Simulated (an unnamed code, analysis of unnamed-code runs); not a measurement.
# AlClO (Pmmn): V_Cl, q = 0, part 2 of 2

One charge state (0) of a vacancy in AlClO (Pmmn), run in a cell of 144 host atoms with 1 Cl taken out.

unnamed code; plane-wave PAW DFT, PBEsol; relaxation and single points of a defect supercell.

So far: Starting point; Relaxation, PBEsol.

## 3. Levels and charges at this geometry

Level of this step: plane-wave PAW DFT, PBEsol; single point of a neutral defect supercell on the structure relaxed with PBEsol (unnamed code).

This run also reports how far each state near the gap is spread, and the spin density at the nuclei.

q0_M1.point/input.yaml

```yaml
crystal:
  checkpoint: "../q0_M1.relax_smeared.run"
  host: checkpoint
basis:
  ecutwfc: 420
  xc_grid: 2
hamiltonian:
  xc: pbesol
kpoints:
  mp_grid: { grid: [1, 1, 1] }
magnetization:
  spin_polarized: true
  initial_magnetization: 1
  spin_locking: { lock_magnetization: hard }
scf:
  occupations: { method: fermi_dirac, width: 0.01 }
  max_iter: 60
output:
  forces: true
  eigenvalues: true
  charged_corrections:
    epsilon: [3.43, 2.94, 3.12]
    static_epsilon: [9.45, 5.08, 4.65]
    defect_position: [0.5, 0.666667, 0.349181]
  eigenstates: { localisation: true }
  populations: true
  efg: {}
  band_densities: [{ bands: [v1, v1] }, { bands: [c1, c1] }]
  write_density: true
  write_potential: true
  volumetric_format: npy
  elf: true
checkpoint:
  read: "../q0_M1.relax_smeared.run"
  write: "../q0_M1.point.run"
  compress: false
  write_wavefunctions: false
  write_every: 100000
```

The run is started by

```
dft run input.yaml --threads 4 --pin off --max-ram 15073MiB --backend cpu --events-out ev --progress --plain --runs-dir out
```

Numbers of over 12 decimals in the logs are rounded to 6 here.

The log of the run:

```text
[...]
crystal.checkpoint: the structure is that of <dir>, a `relax` run, at its step 5: its result, under pbesol at a charge of 0 e; 143 atoms read, 0 with a starting moment; crystal.structure_sha256 for this input is
[...]
Crystal: 143 atoms, lattice volume = 2271.178 Å³
Basis set: ecut = 420 eV, 44383 PW (Γ), exchange–correlation on 180×150×240 points (8 copies of the dense FFT grid, shifted against one another)
Bands: 524, of which v1, the nominal top of the filled ones, is band 381 counted from 1 (380 counted from 0)
Symmetry: 1 space group operations
[...]
k-points: 1
[...]
Stability of the state it starts from, as read at its close in the collinear treatment: not read negative (Ritz values of 1 − χ₀K, real part plus size of imaginary part, from 1.1 to 1.3, by its mixing steps under no symmetry); [...]
Starting moments: Σ|m| = 1 μB on 143 of 143 sites; this step starts from the density that it was given
[...]
SCF iter   1: F=—  HF=-102175.341810 eV  |F-HF|=—  |Δ(HF+E_count)|=         —  Δρ=4.91e-7 (↑4.91e-7 ↓4.91e-7)  dr2=2.63e-8  dr2_m=1.17e-10  M=1.000 μB ∫|m|=1.032 μB  β_m=0.30  ethr=1.09e-11  ⟨swp⟩=5.5  Hψ=2488  notcnv=0
[...]
SCF iter   2: F=-102175.341810 eV  HF=-102175.341810 eV  |F-HF|=1.65e-8  |Δ(HF+E_count)|=   8.66e-9  Δρ=3.32e-7 (↑3.32e-7 ↓3.20e-7)  dr2=1.47e-8  dr2_m=7.18e-11  M=1.000 μB ∫|m|=1.032 μB  ethr=3.46e-12  ⟨swp⟩=7.5  Hψ=4970  notcnv=0
SCF 1 converged in 2 iterations: F = -102175.341810 eV  dr2 = 1.47e-8
[...]
SCF converged after 2 iterations
[...]
Magnetization: 1.0000 μB (381.0000 up, 380.0000 down)
Absolute magnetization: 1.0363 μB (∫|ρ↑−ρ↓|, with the PAW one-centre terms)
[...]
Per-site moments (μB) at R_I (Å): [(6.158812121786709e-5, 0.771715), (1.7332012253569468e-6, 0.771431), (3.8877047115130015e-5, 0.948142), [... 140 left out ...]
Free energy (F): -102175.341810 eV
[...]
Internal energy: -102175.341810 eV  (E = F + TS)
E sigma→0 (E₀):  -102175.341810 eV
Fermi energy:    6.822992 (↑ 7.418815, ↓ 5.264937) eV
[...]
--- Forces (eV/Å), atoms counted from 1 ---
  atom   1  Al    -0.00016553     0.00002992     0.00283227
  atom   2  Al    -0.00055509     0.00012690    -0.00154191
  [... 50 atoms left out ...]
  atom  53  O     -0.00034943    -0.00143205     0.00131422
  [... 7 atoms left out ...]
  atom  61  Al     0.00252095     0.00008529    -0.00085951
  [... 1 atom left out ...]
  atom  63  Cl    -0.00153966    -0.00017784    -0.00239159
  [... 1 atom left out ...]
  atom  65  O     -0.00048472     0.00111547     0.00161373
  [... 9 atoms left out ...]
  atom  75  Cl     0.00008440    -0.00286373     0.00152635
  [... 13 atoms left out ...]
  atom  89  O      0.00033625    -0.00090478     0.00062562
  [... 7 atoms left out ...]
  atom  97  Al    -0.00199224     0.00034776    -0.00005946
  [... 2 atoms left out ...]
  atom 100  O      0.00002853     0.00088442     0.00132560
  [... 6 atoms left out ...]
  atom 107  O      0.00042822     0.00022452    -0.00030796
  [... 26 atoms left out ...]
  atom 134  Cl     0.00070371    -0.00008329    -0.00225278
  [... 9 atoms left out ...]
  max |Σ_I F_I| component: 3.54e-5 eV/Å
--- PAW observables at the nuclei: V_zz in 10²¹ V/m², potentials from the cell's mean, atoms counted from 1 ---
  [... 104 lines on atoms farther from the defect left out ...]
  atom  53  O  V_zz =    +1.743541   η = 0.9213   by run symmetry: allowed
            electrostatic potential = -619.199093 V   contact ρ = 2141.557632 e/Å³   contact ρ_s (e/Å³): all electrons +0.248957, valence +0.265859
  [... 14 lines on atoms farther from the defect left out ...]
  atom  61  Al V_zz =    -1.928968   η = 0.6586   by run symmetry: allowed
[...]
atom  63  Cl V_zz =   -11.495424   η = 0.5332   by run symmetry: allowed
[...]
atom  65  O  V_zz =    +1.744233   η = 0.9215   by run symmetry: allowed
[...]
atom  75  Cl V_zz =    -9.490600   η = 0.0710   by run symmetry: allowed
[...]
atom  89  O  V_zz =    +1.743560   η = 0.9209   by run symmetry: allowed
[...]
atom  97  Al V_zz =    -1.927945   η = 0.6572   by run symmetry: allowed
[...]
atom 100  O  V_zz =    +1.744344   η = 0.9207   by run symmetry: allowed
[...]
atom 107  O  V_zz =    +1.734975   η = 0.1923   by run symmetry: allowed
[...]
atom 134  Cl V_zz =   -11.494488   η = 0.5333   by run symmetry: allowed
[...]
--- Band table (eV) ---
[...]
--- Löwdin populations: 143 sites ---
  site symbol       q [e]    m [muB]
     0     Al      1.8860     0.0006
     1     Al      1.8846     0.0000
  [... 50 atoms left out ...]
    52      O      6.8047     0.0144
  [... 7 atoms left out ...]
    60     Al      1.9880     0.3535
  [... 1 atom left out ...]
    62     Cl      7.1720     0.0198
  [... 1 atom left out ...]
    64      O      6.8047     0.0144
  [... 9 atoms left out ...]
    74     Cl      7.1772     0.0018
  [... 13 atoms left out ...]
    88      O      6.8047     0.0144
  [... 7 atoms left out ...]
    96     Al      1.9882     0.3539
  [... 2 atoms left out ...]
    99      O      6.8047     0.0144
  [... 6 atoms left out ...]
   106      O      6.8010     0.0812
  [... 26 atoms left out ...]
   133     Cl      7.1720     0.0198
  [... 9 atoms left out ...]
  spilling = 0.008308 (of n_electrons = 761.000000)
--- Band densities, each state counted as filled ---
  window                                       electrons  max residual (eV)  cut levels
  bands: [v1, v1]                    1.000000 + 1.000000             6.7e-5           0
  bands: [c1, c1]                    1.000000 + 1.000000             1.7e-5           0
```

Run time: 71 s. Hardware: 4 threads of Arm Neoverse V2, shared host; peak memory 5.5 GiB; 4.6 min of CPU time.

States next to the filling edge at the first k-point, on the run's own zero (eigenstates.tsv). The participation number counts the atoms that a state is spread over, of 143; bands count from 0.

```
spin  band  energy (eV)  occupation  participation  largest share on  share
down   374        2.809        1.00           39.2              Cl57   0.03
down   375        2.816        1.00           36.2              Cl63   0.04
down   376        2.917        1.00           10.7               Cl3   0.13
down   377        2.983        1.00           13.1              Cl52   0.08
down   378        2.985        1.00           13.0               Cl9   0.08
down   379        2.987        1.00           13.1              Cl46   0.09
down   380        7.534        0.00            6.5              Al61   0.26
down   381        8.780        0.00          123.0              Al61   0.02
down   382        9.469        0.00          126.8               Al8   0.02
down   383        9.785        0.00          115.0              Al50   0.02
down   384        9.838        0.00           44.5              Al26   0.04
  up   375        2.814        1.00           36.6              Cl45   0.04
  up   376        2.913        1.00           10.6               Cl3   0.14
  up   377        2.983        1.00           13.1              Cl52   0.08
  up   378        2.985        1.00           13.0               Cl9   0.08
  up   379        2.987        1.00           13.1              Cl46   0.08
  up   380        6.112        1.00            5.1              Al97   0.30
  up   381        8.725        0.00          132.9               Cl4   0.01
  up   382        9.417        0.00            6.3              Al61   0.26
  up   383        9.442        0.00          133.7               Al8   0.01
  up   384        9.772        0.00          112.1              Al25   0.02
  up   385        9.837        0.00           44.9              Al26   0.04
```

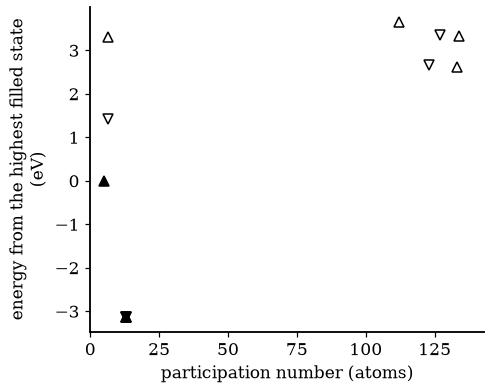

States next to the filling edge at the first k-point: energy against spread. Filled marks are occupied, open marks empty; triangles up and down are the spins.

Under PBEsol at the zone centre alone, the highest filled state is spin up, spread over 5 of 143 atoms, and the lowest empty one, 1.42 eV above it, is spin down, spread over 7 of 143 atoms.

Löwdin populations of the atoms near the centre, and their excess over far atoms of the same element, which can also hold differences between inequivalent host sites (the log counts sites from 0):

```
 atom  distance from the centre (Å)  electrons  excess
 Al61                          2.28      1.988   0.103
 Al97                          2.28      1.988   0.104
 O107                          3.00      6.801  -0.004
 Cl63                          3.02      7.172  -0.006
Cl134                          3.02      7.172  -0.006
  O65                          3.21      6.805   0.000
  O53                          3.21      6.805   0.000
 O100                          3.21      6.805   0.000
```

The largest moments in the atoms' spheres: O107 0.07, Al97 0.04, Al61 0.04, Cl134 0.02, Cl63 0.02, O89 0.01 μB.

Isotropic hyperfine couplings from the contact spin densities (Fermi contact term with core polarisation, no dipolar part), the largest:

```
 atom  isotope  distance from the centre (Å)  contact spin density (e/Å³)  A (MHz)
 Al97     27Al                          2.28                         2.28    394.5
 Al61     27Al                          2.28                         2.28    393.8
 O107      17O                          3.00                        0.753    -67.7
Cl134     35Cl                          3.02                        0.594     38.6
 Cl63     35Cl                          3.02                        0.594     38.6
 O100      17O                          3.21                        0.249    -22.4
  O89      17O                          3.21                        0.249    -22.4
  O53      17O                          3.21                        0.249    -22.4
  O65      17O                          3.21                        0.249    -22.4
 Al25     27Al                          4.96                       0.0715     12.3
```

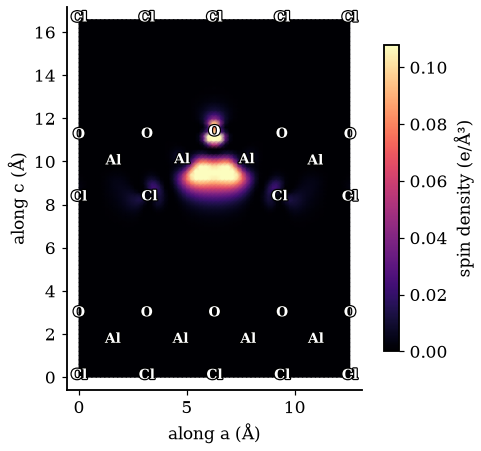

Spin density in the ac plane at fractional y = 0.667, through the centre, with atoms of Al and Cl and O within 0.45 Å of it.

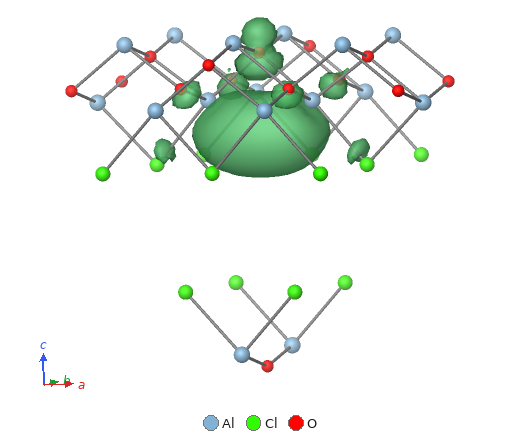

Surface of spin density = 0.015 e/Å³, which holds about 70 % of the integral of its size. Atoms within 5.5 Å of the centre are drawn.

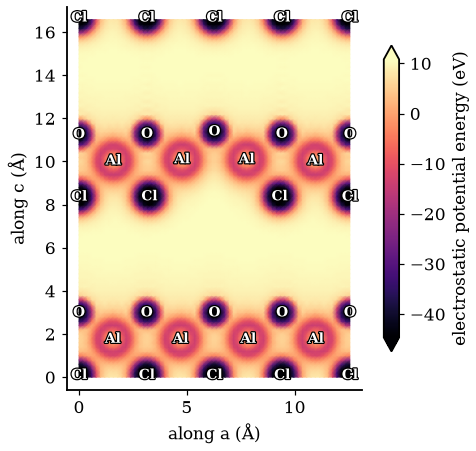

Electrostatic potential energy in the ac plane at fractional y = 0.667, through the centre, with atoms of Al and Cl and O within 0.45 Å of it. With pseudopotentials it is smooth inside the atoms' cores, unlike the true potential.

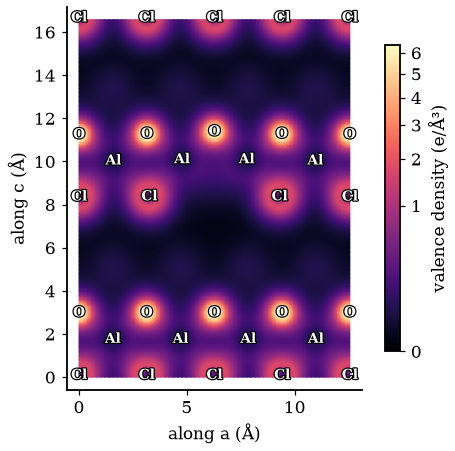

Valence density in the ac plane at fractional y = 0.667, through the centre, with atoms of Al and Cl and O within 0.45 Å of it. It is the smooth field of the valence electrons, not physical close to the nuclei. The colour scale is stretched toward low values.

From the caveats of place-levels on the PBEsol run of this state at the zone centre alone, each cut to its opening words:

- charge 0 (1 μB): its only k-point is the zone centre, where a defect's energies can be off by tenths of an eV or more

## 4. Outcome

```json
{"charge": "0", "total moment": "1.00 μB, locked in the input", "energy gained in the first finished relaxation of this state as set up": "5.95 eV, from the randomly displaced start", "largest displacement from the ideal sites": "0.12 Å", "atoms nearest to the centre": "Al 2.28, Al 2.28, O 3.00, Cl 3.02, Cl 3.02, O 3.21, O 3.21, O 3.21, O 3.21 Å", "highest filled state at the first k-point": "spin up, spread over 5 of 143 atoms", "lowest empty state at the first k-point": "1.42 eV above it, spin down, spread over 7 of 143 atoms", "largest contact hyperfine coupling": "395 MHz (27Al, Al97)"}
```

At charge 0 the cell relaxes by 5.95 eV from its start (a figure that depends in part on that start) in its first finished relaxation; after the last one (PBEsol) atoms stand up to 0.12 Å from the ideal sites; at the first k-point the highest filled state is spread over 5 of 143 atoms and the lowest empty one lies 1.42 eV above it. place-levels (PBEsol) holds charge 0 at 1 μB. The energy fell by 5.948 eV from the randomly displaced start; against the sites as typed, Cl63 ends farthest off, by 0.12 Å, once the mean shift is taken out. Keep in mind: sampling at the zone centre alone can move energies of charged and open-shell states by tenths of an eV or more in cells of this size; PBEsol makes the gap too small and tends to spread out bound carriers.

[Logs are printed without paths, hosts, clocks, repeated set-up lines and the standing remarks that a program may print on its own settings, such as how far it seeks lower states.]

[Hosts, paths, dates, database ids (printed as entryN), source tags and the programs' standing remarks are cut or masked in the printed files.]

[A defect's name tells the site on which it was built; relaxed atoms can leave that site.]

[For some hosts the program warned that the k-mesh of the response run may be too coarse for force constants and the static dielectric constant; such warnings are not shown here.]
